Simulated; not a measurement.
**Collinear magnetic orders of NiPt**

Wanted: the moments of NiPt and the energy of each order that was tried.

Calculated with an electronic-structure code; r²SCAN; plane-wave spin-polarised DFT, collinear, default PAW files, self-consistent single point.

### Step 1. The structure

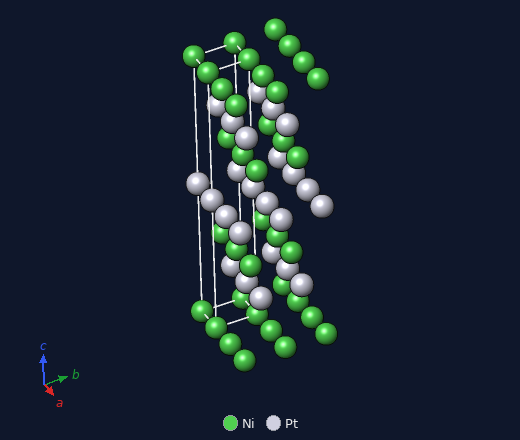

The starting structure, seen slightly off an axis (nickel green, platinum light grey). 3×2×1 cells are drawn. This picture shows the conventional cell, with its axes. Some periodic images of atoms are drawn too.

### Step 2. Start 1: ferro +

The first start has every moment pointing the same way.

input.yaml reads:

```yaml
crystal:
  lattice:
    - [1.3535998424, 0.7815012334, 4.2296453483]
    - [-1.3535998424, 0.7815012334, 4.2296453483]
    - [0.0, -1.5630024668, 4.2296453483]
  atoms:
    - { symbol: Ni, position: [0.0, 0.0, 0.0], spin: 1.0 }
    - { symbol: Pt, position: [0.5, 0.5, 0.5] }
magnetization:
  spin_polarized: true
kpoints:
  mp_grid: { grid: [20, 20, 20] }
hamiltonian:
  xc: r2scan
scf:
  occupations: { method: fermi_dirac, width: 0.15 }
  lower_state_search: "off"
checkpoint:
  write: ground.run
  compress: false
  write_wavefunctions: false
  write_every: 100000
```

Run with:

```
dft run input.yaml --threads 2 --pin off --max-ram 5120MiB --backend cpu --events-out ev --progress --plain --runs-dir out
```

The runs that follow: order 2, typed as antiferro q=(0,0,1/2) +−; start 3: antiferro q=(0,1/2,1/2) +−; start 4: antiferro q=(1/2,1/2,1/2) +−; the states side by side. Settings of the main run: cutoff 500 eV, 20×20×20 k-mesh, Fermi-Dirac occupations, smearing width 0.15 eV, r2SCAN, search for lower states off, start orbitals atoms.

What does the calculation give for the largest site moment in that state and net moment a cell in that state?

The site moments add up to 1.22 μB, near the cell's 1.13 μB; the space between the atoms is polarised against them. Of the runs that finished, the ferromagnetic state from the start «ferro +» lies lowest, with moments up to 0.988 μB, 84 meV a magnetic atom below the next, an antiferromagnetic state. Not in the ranking, since the run did not finish: «antiferro q=(0,0,1/2) +−» and «antiferro q=(0,1/2,1/2) +−».

```
lowest state found                : ferromagnetic (started as ferro +)
largest site moment in that state : 0.988 μB
net moment a cell in that state   : 1.13 μB
next state                        : antiferromagnetic, 83.6 meV a magnetic atom higher
```

These are free energies at a smearing of 0.15 eV; extrapolated to zero width the step to the next state is 114 meV a magnetic atom.

Measured cost of this study's runs, whether or not they are used above (r2SCAN, spin-polarised, NiPt, cutoff 500 eV), all on 2 threads of Arm Neoverse V1, shared host:

| run | atoms | k-mesh | wall time |
| --- | --- | --- | --- |
| SCF | 2 | 20×20×20 | 2.1 min |
| SCF (stopped at its time limit) | 4 | 20×20×10 | 6.3 min |
| SCF (stopped at its time limit) | 4 | 20×10×20 | 6.2 min |
| SCF | 4 | 10×20×20 | 2.5 min |

[Logs and program files are shortened in this print: banners, set-up blocks, solver, clock and traceback lines can be left out without a mark of their own.]

[Logs are printed without paths, hosts, clocks, repeated set-up lines and the standing remarks that a program may print on its own settings, such as how far it seeks lower states.]

[Hosts, paths, dates, database ids (printed as entryN), source tags and the programs' standing remarks are cut or masked in the printed files.]

[Where a cell is said to come from a database of computed structures, the database is the Materials Project.]
